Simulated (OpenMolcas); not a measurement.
# Ce²⁺ among point charges: CASSCF levels and susceptibility

Aim: the splitting of the states of Ce²⁺ in the field of 8 point charges, its lowest levels with spin-orbit coupling and its magnetic susceptibility.

Method: state-averaged CASSCF, spin-orbit coupling by RASSI with atomic mean-field integrals. Code: OpenMolcas 26.06.

1 further run of the same task is left out (it didn't finish).

## (1) Starting point

| Item | Value |
| --- | --- |
| Species | Ce²⁺ (cerium, Z = 58, 56 electrons) |
| Basis | ANO-RCC-VDZP [7s6p4d2f1g], 68 functions |
| Scalar Hamiltonian | DKH2, point nucleus |
| Inactive shells | 1s 2s 2p 3s 3p 3d 4s 4p 4d 5s 5p |
| Active space | 2 electrons in 7 orbitals (4f) |
| Some configurations of this space | 4f² |
| Orbitals | optimised for the highest spin of each parity, averaged over all roots |

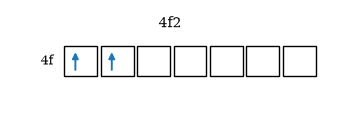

Outer shells as boxes.

The ion sits among 8 point charges of -1 e arranged as a cube (Oh), 2.23 Å from the ion. The active orbitals were held to one l.

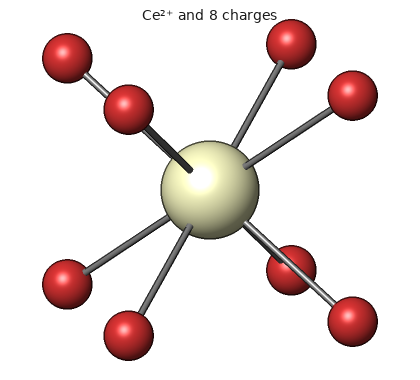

The ion and the point charges (red).

The work runs as a chain of OpenMolcas steps in one folder; each step below is one input file. Labels, J, g values, rates, χT and fits are worked out afterwards by a script from the matrices that RASSI stores. The input lists half of the charges; inversion (Group=XYZ) makes the rest.

## (2) One- and two-electron integrals

The input, a.inp:

```
&GATEWAY
Coord
1

Ce 0.0 0.0 0.0
Basis=ANO-RCC-VDZP
Group=XYZ
NoMove
AngMom=0.0 0.0 0.0
AMFI
XField
4 Angstrom 0
1.287491 1.287491 1.287491 -1.000000
1.287491 1.287491 -1.287491 -1.000000
1.287491 -1.287491 1.287491 -1.000000
1.287491 -1.287491 -1.287491 -1.000000
&SEWARD
```

On the command line:

```bash
$ OMP_NUM_THREADS=1 MOLCAS_MEM=2252 MOLCAS_PROJECT=a pymolcas a.inp > a.log
```

Standard output:

```text
Basis set label: CE.ANO-RCC...7S6P4D2F1G.

      Electronic valence basis set:
      ------------------
      Associated Effective Charge  58.000000 au
      Associated Actual Charge     58.000000 au
      Nuclear Model: Point charge

      Shell  nPrim  nBasis  Cartesian Spherical Contaminant
         s      25       7        X
         p      22       6        X
         d      15       4                 X
         f      11       2                 X
         g       4       1                 X
                  Relativistic Douglas-Kroll-Hess integrals:
                    - DKH order of Hamiltonian: 2
                    - DKH order of Properties : 0
                  Atomic mean-field integrals
```

## (3) CASSCF: triplets of even parity, 21 roots

The input, a.inp:

```
&RASSCF
FileOrb=start.orb
Symmetry=1
Spin=3
nActEl=2 0 0
Inactive=15 12
Ras2=0 7
CIRoot=21 21 1
SDav=21
CIMx=300
Iter=120 100
PrWF=0.3
OrbListing=Nothing
MaxOrb=0
SupSym
0
1
14 13 14 15 16 17 18 19 26 27 28 29 30 31 32
>>> COPY $Project.JobIph JOB001
```

On the command line:

```bash
$ OMP_NUM_THREADS=1 MOLCAS_MEM=2252 MOLCAS_PROJECT=a pymolcas a.inp > a.log
```

start.orb holds the contracted functions of the basis, ordered by shell, or the orbitals of the step before.

Standard output:

```text
Wave function specifications:
      -----------------------------

      Number of closed shell electrons          54
      Number of electrons in active shells       2
      Max number of holes in RAS1 space          0
      Max nr of electrons in RAS3 space          0
      Number of inactive orbitals               27
      Number of active orbitals                  7
      Number of secondary orbitals              34
      Spin quantum number                      1.0
      State symmetry                             1
Orbital specifications:
      -----------------------

      Symmetry species                           1   2
                                                ag  au
      Frozen orbitals                            0   0
      Inactive orbitals                         15  12
      Active orbitals                            0   7
      RAS1 orbitals                              0   0
      RAS2 orbitals                              0   7
      RAS3 orbitals                              0   0
      Secondary orbitals                        21  13
      Deleted orbitals                           0   0
      Number of basis functions                 36  32
      Number of CSFs                            21
      Number of root(s) required                21
      Iter CI   SX   CI       RASSCF       Energy    max ROT     max BLB   max BLB  Level Ln srch  Step   QN
          iter iter root      energy       change     param      element    value   shift minimum  type update
 Nr of preliminary CI iterations:   1
      Total energies have been shifted. Add                -8000.00 au
        1   1    8    0  -856.44569301    0.00E+00   1.64E-01*  15  17 1  1.61E-01*  0.00   0.00    SX    NO
        2   1    8    0  -856.45902493   -1.33E-02* -1.53E-01*  10  23 1 -1.06E-01*  0.00   0.00    SX    NO
        3   1    8    0  -856.47770333   -1.87E-02*  1.15E-01*  14  27 1  8.29E-02*  0.00   0.00    SX    NO
        4   1    7    0  -856.47935370   -1.65E-03* -1.05E-01*  13  26 1 -6.81E-02*  0.00   0.00    SX    NO
        5   1    8    0  -856.48564397   -6.29E-03*  3.67E-02   14  27 1  5.75E-02*  0.00   0.57    LS   YES
        6   1    7    0  -856.49385077   -8.21E-03*  4.28E-03   12  25 1  1.43E-02*  0.00   1.24    QN   YES
        7   1    6    0  -856.49424661   -3.96E-04*  3.66E-04   15  17 1  1.26E-03*  0.00   1.08    QN   YES
        8   1    4    0  -856.49424896   -2.35E-06*  1.01E-04   15  16 1 -5.13E-05   0.00   1.01    QN   YES
        9   1    4    0  -856.49424897   -4.89E-09  -1.89E-05   15  16 1 -6.37E-06   0.00   0.94    QN   YES
      Convergence after  9 iterations
       10   1    4    0  -856.49424897   -1.73E-10  -1.89E-05   15  16 1 -5.00E-07   0.00   0.94    QN   YES
      Natural orbitals and occupation numbers for root  1
      sym 2:   0.626855   0.008192   0.364953   0.000000   0.626855   0.008192   0.364953
      Natural orbitals and occupation numbers for root  2
      sym 2:   0.370236   0.005943   0.623822   0.623822  -0.000000   0.370236   0.005943
      Natural orbitals and occupation numbers for root  3
      sym 2:   0.033263  -0.000000   0.033263   0.651219   0.651219   0.315518   0.315518
::    RASSCF root number  1 Total energy:  -8856.51970105
::    RASSCF root number  2 Total energy:  -8856.51970105
::    RASSCF root number  3 Total energy:  -8856.51970105
::    RASSCF root number  4 Total energy:  -8856.51952909
::    RASSCF root number  5 Total energy:  -8856.51952909
::    RASSCF root number  6 Total energy:  -8856.51600077
::    RASSCF root number  7 Total energy:  -8856.51600077
::    RASSCF root number  8 Total energy:  -8856.51600077
::    RASSCF root number  9 Total energy:  -8856.51457323
::    RASSCF root number 10 Total energy:  -8856.51457323
::    RASSCF root number 11 Total energy:  -8856.51457323
::    RASSCF root number 12 Total energy:  -8856.49705294
::    RASSCF root number 13 Total energy:  -8856.49319494
::    RASSCF root number 14 Total energy:  -8856.49319494
::    RASSCF root number 15 Total energy:  -8856.49319494
::    RASSCF root number 16 Total energy:  -8856.49314389
::    RASSCF root number 17 Total energy:  -8856.49314389
::    RASSCF root number 18 Total energy:  -8856.49314389
::    RASSCF root number 19 Total energy:  -8856.41109186
::    RASSCF root number 20 Total energy:  -8856.41109186
::    RASSCF root number 21 Total energy:  -8856.41109186
```

## (4) Reference wave functions, singlets of even parity, 28 roots

The input, a.inp:

```
&RASSCF
FileOrb=start.orb
Symmetry=1
Spin=1
nActEl=2 0 0
Inactive=15 12
Ras2=0 7
CIRoot=28 28 1
SDav=28
CIMx=300
Iter=120 100
PrWF=0.3
OrbListing=Nothing
MaxOrb=0
CIOnly
SupSym
0
1
14 13 14 15 16 17 18 19 26 27 28 29 30 31 32
>>> COPY $Project.JobIph JOB002
```

Standard output:

```text
Wave function specifications:
      -----------------------------

      Number of closed shell electrons          54
      Number of electrons in active shells       2
      Max number of holes in RAS1 space          0
      Max nr of electrons in RAS3 space          0
      Number of inactive orbitals               27
      Number of active orbitals                  7
      Number of secondary orbitals              34
      Spin quantum number                      0.0
      State symmetry                             1
Orbital specifications:
      -----------------------

      Symmetry species                           1   2
                                                ag  au
      Frozen orbitals                            0   0
      Inactive orbitals                         15  12
      Active orbitals                            0   7
      RAS1 orbitals                              0   0
      RAS2 orbitals                              0   7
      RAS3 orbitals                              0   0
      Secondary orbitals                        21  13
      Deleted orbitals                           0   0
      Number of basis functions                 36  32
      Number of CSFs                            28
      Number of root(s) required                28
      Iter CI   SX   CI       RASSCF       Energy    max ROT     max BLB   max BLB  Level Ln srch  Step   QN
          iter iter root      energy       change     param      element    value   shift minimum  type update
 Nr of preliminary CI iterations:   1
        1   1    0    0 -8856.44155867    0.00E+00   0.00E+00   14  27 2 -4.62E-03*  0.00   0.00    SX    NO
      Natural orbitals and occupation numbers for root  1
      sym 2:   0.818646   0.009856   0.000381   0.771460   0.017220   0.157274   0.225164
      Natural orbitals and occupation numbers for root  2
      sym 2:   0.742302   0.001323   0.018952   0.262435   0.830547   0.006810   0.137631
      Natural orbitals and occupation numbers for root  3
      sym 2:   0.000002   0.022807   0.160305   0.165775   0.021751   0.816387   0.812973
::    RASSCF root number  1 Total energy:  -8856.49480836
::    RASSCF root number  2 Total energy:  -8856.49480836
::    RASSCF root number  3 Total energy:  -8856.49480836
::    RASSCF root number  4 Total energy:  -8856.49355958
::    RASSCF root number  5 Total energy:  -8856.49355958
::    RASSCF root number  6 Total energy:  -8856.49002435
::    RASSCF root number  7 Total energy:  -8856.49002435
::    RASSCF root number  8 Total energy:  -8856.49002435
::    RASSCF root number  9 Total energy:  -8856.48527246
::    RASSCF root number 10 Total energy:  -8856.44105344
::    RASSCF root number 11 Total energy:  -8856.44105344
::    RASSCF root number 12 Total energy:  -8856.43629571
::    RASSCF root number 13 Total energy:  -8856.43629571
::    RASSCF root number 14 Total energy:  -8856.43629571
::    RASSCF root number 15 Total energy:  -8856.42434782
::    RASSCF root number 16 Total energy:  -8856.42434782
::    RASSCF root number 17 Total energy:  -8856.42419706
::    RASSCF root number 18 Total energy:  -8856.42419706
::    RASSCF root number 19 Total energy:  -8856.42419706
::    RASSCF root number 20 Total energy:  -8856.42388065
::    RASSCF root number 21 Total energy:  -8856.41715233
::    RASSCF root number 22 Total energy:  -8856.41715233
::    RASSCF root number 23 Total energy:  -8856.41715233
::    RASSCF root number 24 Total energy:  -8856.41694199
::    RASSCF root number 25 Total energy:  -8856.41694199
::    RASSCF root number 26 Total energy:  -8856.41694199
::    RASSCF root number 27 Total energy:  -8856.41527321
::    RASSCF root number 28 Total energy:  -8856.28303520
```

CIOnly: the orbitals of an earlier block are kept, and only the CI is solved.

(Continued in part 2 of 2.)

The OpenMolcas run behind this took 9.2 s (wall time) on one thread (processor not recorded).
